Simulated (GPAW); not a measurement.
# Cost against accuracy in the optics of Mg2NCl, part 2 of 2

Aim: to see which settings the spectrum of Mg2NCl depends on, and what each costs.

GPAW 26.7.0; DFT, PBE, plane-wave PAW (GPAW data sets), scalar-relativistic, RPA, optical limit.

So far. Step 7 (Fewer bands): ε∞ along x goes from 4.27 to 4.19, at about the same cost with the bands' step included (this step alone took 21 s, against 44 s). The two runs hold different numbers of directions, so their times don't compare closely. Step 8 (Bootstrap kernel with scissors of 1.5 eV): ε∞ along x goes from 4.27 to 4.42 and the centre of weight of the strongest loss peak goes from 19.1 to 20.5 eV, at about the same cost with the bands' step included (this step alone took 45 s, against 44 s).

### Step 9. Coarser mesh, 4×4×4

A change of the response mesh tests the sum over the zone.

This step: DFT, PBE, plane-wave PAW (GPAW data sets), scalar-relativistic, bands at fixed density (GPAW 26.7.0).

Input file nscf.py:

```python
from ase.dft.bandgap import bandgap
from gpaw import GPAW, FermiDirac

calc = GPAW('gs.gpw').fixed_density(kpts={'size': (4, 4, 4), 'gamma': True}, nbands=51, convergence={'bands': 45},
                                    occupations=FermiDirac(0.001), txt='nscf.txt')
print('gap (eV)', bandgap(calc, output=None)[0])
print('direct gap (eV)', bandgap(calc, direct=True, output=None)[0])
print('top band over the Fermi level (eV)', min(calc.get_eigenvalues(kpt=k)[44] for k in range(len(calc.get_ibz_k_points()))) - calc.get_fermi_level())
calc.write('full.gpw', mode='all')
```

Command:

```
$ OMP_NUM_THREADS=1 python nscf.py
```

Numbers of over 12 decimals in the logs are rounded to 6 here.

What it wrote:

```text
Diagonalizing LCAO Hamiltonian
Converting LCAO to pw mode
convergence criteria:
- Maximum integral of absolute [eigenst]ate change: 4e-08 eV^2 / valence electron
maximum number of iterations: 150

SCF iterations
|iter     |      energy | eigst |  dens |
|iter:   1||             | +3.33 |       |
|iter:   2||             | +2.29 |       |
|iter:   3||             | +1.45 |       |
[...]
|iter:  11||             | -6.29 |       |
|iter:  12||             | -7.24 |       |
|iter:  13||             | -7.72c|       |
SCF steps: 13
  __  _  _
 | _ |_)|_||  |
 |__||  | ||/\| - 26.7.0

Versions:
  Python: 3.12.14
  ASE:    3.29.0
  Numpy:  2.5.5
  Scipy:  1.18.1
  Libxc:  7.0.0

Input parameters:
  mode=PW(ecut=450.000000),
  convergence={'bands': 45},
  gpts=array([32, 32, 32]),
  kpts=MonkhorstPack(size=(4, 4, 4), gamma=True),
  maxiter=150,
  nbands=51,
  occupations=Occupations(name='fermi-dirac', width=0.001, fixmagmom=False),
  parallel={},
  xc=XC(name='PBE')

--- standard output ---
gap (eV) 2.169102
direct gap (eV) 2.169102
top band over the Fermi level (eV) 27.517441
```

Elapsed: 17 s, on 1 thread of Intel Xeon 6975P-C (Granite Rapids), shared host; peak memory 0.22 GiB.

This step gave:

- gap on the k-mesh: 2.169 eV

Against step 3 (now k-mesh 4×4×4), the gap on the k-mesh goes from 2.16 to 2.17 eV.

### Step 10. Dielectric function on the coarser mesh, 4×4×4

This step: DFT, PBE, plane-wave PAW (GPAW data sets), scalar-relativistic, RPA, optical limit (GPAW 26.7.0).

Input file df.py:

```python
from gpaw.response.df import DielectricFunction

df = DielectricFunction('full.gpw', frequencies={'type': 'nonlinear', 'domega0': 0.03, 'omega2': 8},
                        ecut=50,
                        eta=0.15,
                        nbands=45,
                        txt='df.txt')
for direction in ['x']:
    df.get_dielectric_function(xc='RPA', direction=direction, filename=f'df_{direction}.csv')
```

Command:

```
$ OMP_NUM_THREADS=1 python df.py
```

What it wrote:

```text
Using integrator: PointIntegrator
NonLinearFrequencyDescriptor(from 0.000 to 106.549 eV, 546 points)
Nonperiodic BCs:  [False False False]
Using integrator: PointIntegrator
NonLinearFrequencyDescriptor(from 0.000 to 106.549 eV, 546 points)
Nonperiodic BCs:  [False False False]

Calculating chi0 body with:
    Ground state adapter containing:
    Number of spins: 1
    Number of kpoints: 64
    Number of irreducible kpoints: 13
    Number of completely occupied states: 16
    Number of partially occupied states: 16

    Linear response parametrization:
    q_c: [0.0, 0.0, 0.0]
[...]
Calculating chi0 optical extensions with:
    Ground state adapter containing:
    Number of spins: 1
    Number of kpoints: 64
    Number of irreducible kpoints: 13
    Number of completely occupied states: 16
    Number of partially occupied states: 16

    Linear response parametrization:
    Number of frequency points: 546
    Planewave cutoff: 50.0
    Number of bands: 45
    Number of planewaves: 43
    Broadening (eta): 0.15
Integrating chi0 head and wings.

Symmetries of q_c:
    Direct symmetries (Uq -> q): 12
    Indirect symmetries (TUq -> q): 0
In total 12 allowed symmetries.

13 groups of equivalent kpoints. 79.6875% reduction.

Integral kind: spectral function wings
```

Run time: 6.1 s. Hardware: 1 thread; peak memory 0.31 GiB.

Numbers from this step:

| Property | Result |
| --- | --- |
| electronic dielectric constant ε∞ along x | 5.052 |
| centre of weight of the strongest loss peak in the window | 19.44 eV |

The sum runs over mesh points 0.55 Å⁻¹ apart with no interpolation, so peaks are partly noise of the mesh and static values carry its error.

The Im ε has structure finer than the step of the table below, so its rows give means over 2 eV, whole bins alone (the curve runs from 0 to 27.1 eV). Peaks (eV: height): base run 5.9: 3.83, 7.6: 4.11, 10.0: 4.49; dielectric function on the coarser mesh, 4×4×4 4.4: 5.23, 5.4: 5.33, 6.5: 5.20, 7.6: 5.44, 8.6: 4.48, 9.6: 5.18, 10.1: 4.52.

The runs together. Im ε against photon energy; means over each step:

```tsv
photon energy (eV)	base run	dielectric function on the coarser mesh, 4×4×4
2	0.353	0.945
4	1.66	2.56
6	3.56	3.94
8	3.67	3.99
10	3.84	3.88
12	2.69	2.08
14	1.93	2.16
16	0.976	1.14
18	0.590	0.570
20	0.379	0.327
22	0.333	0.287
24	0.370	0.399
26	0.324	0.361
```

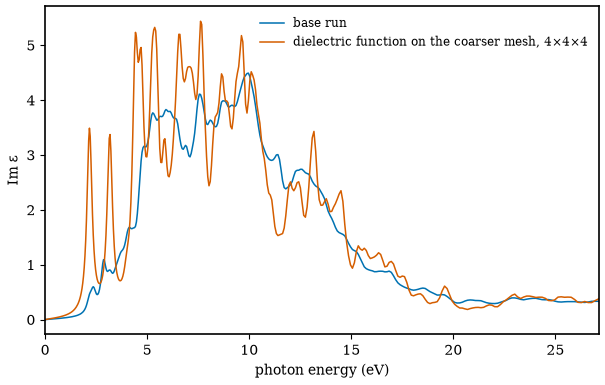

Im ε against photon energy.

ε∞ along x goes from 4.27 to 5.05 and the centre of weight of the strongest loss peak goes from 19.1 to 19.4 eV, in 12 % of the base run's time with the bands' step included (this step alone took 6.1 s, against 44 s). The two runs hold different numbers of directions, so their times don't compare closely.

### Step 11. Cost and result

Missteps, static runs and runs along another axis are left out of this table.

Times include the step that made the bands; memory is that of the last step alone.

Times are for 1 thread of Intel Xeon 6975P-C (Granite Rapids), shared host. The series side by side:

```tsv
no.	run	electronic dielectric constant ε∞ along x	time	memory (GiB)
1	dielectric function, RPA	4.274	3.1 min	0.32
2	fewer bands	4.190	2.7 min	0.31
3	bootstrap kernel with scissors of 1.5 eV	4.416	3.1 min	0.32
4	dielectric function on the coarser mesh, 4×4×4	5.052	23 s	0.31
```

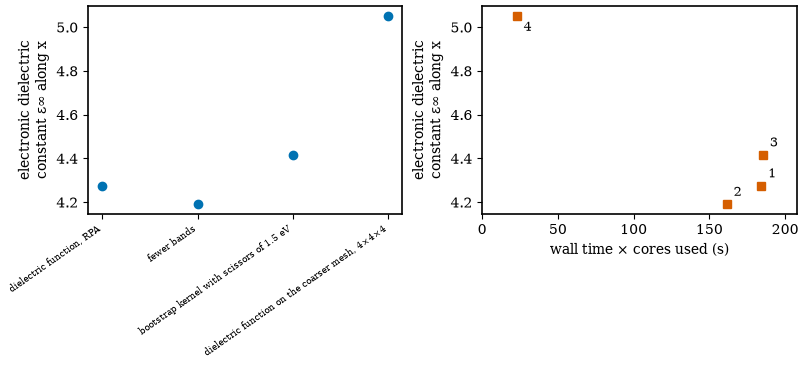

The series as plots; the last panel sets the first result against cost, with the runs numbered as in the table.

### Step 12. Results

- electronic dielectric constant ε∞, mean over x, y and z (by symmetry where fewer were run) (RPA): 4.38
- centre of weight of the strongest loss peak in the window, first axis: 19.1 eV

In words: ε∞, missteps apart, moves most in “dielectric function on the coarser mesh, 4×4×4, E ∥ x” (+18 %), “bootstrap kernel with scissors of 1.5 eV, E ∥ x” (+3 %) and “fewer bands, E ∥ x” (-2 %). It changes by under 1 % in “local-field cutoff, 100 eV, E ∥ z”. On the mesh the gap is 2.16 eV and the least direct gap 2.17 eV. Across the runs of step 11 the electronic dielectric constant ε∞ along x runs from 4.19 (fewer bands) to 5.05 (dielectric function on the coarser mesh, 4×4×4), while the wall time spans a factor of 8.2. In the base spectrum excitons and phonon-assisted transitions are missing; PBE gaps are as a rule too small, which pulls the onset down and ε∞ up. Long-range and bootstrap kernels model the attraction of electron and hole only roughly. The curves end at 27 eV, about where the summed bands run out. In the base run the sum runs over mesh points 0.22 Å⁻¹ apart with no interpolation, so peaks are partly noise of the mesh and static values carry its error.

[Machine, clock and banner lines and Python warnings are left out of the logs.]

[Logs are printed without paths, hosts, clocks, repeated set-up lines and the standing remarks that a program may print on its own settings, such as how far it seeks lower states.]

[Hosts, paths, dates, database ids (printed as entryN), source tags and the programs' standing remarks are cut or masked in the printed files.]
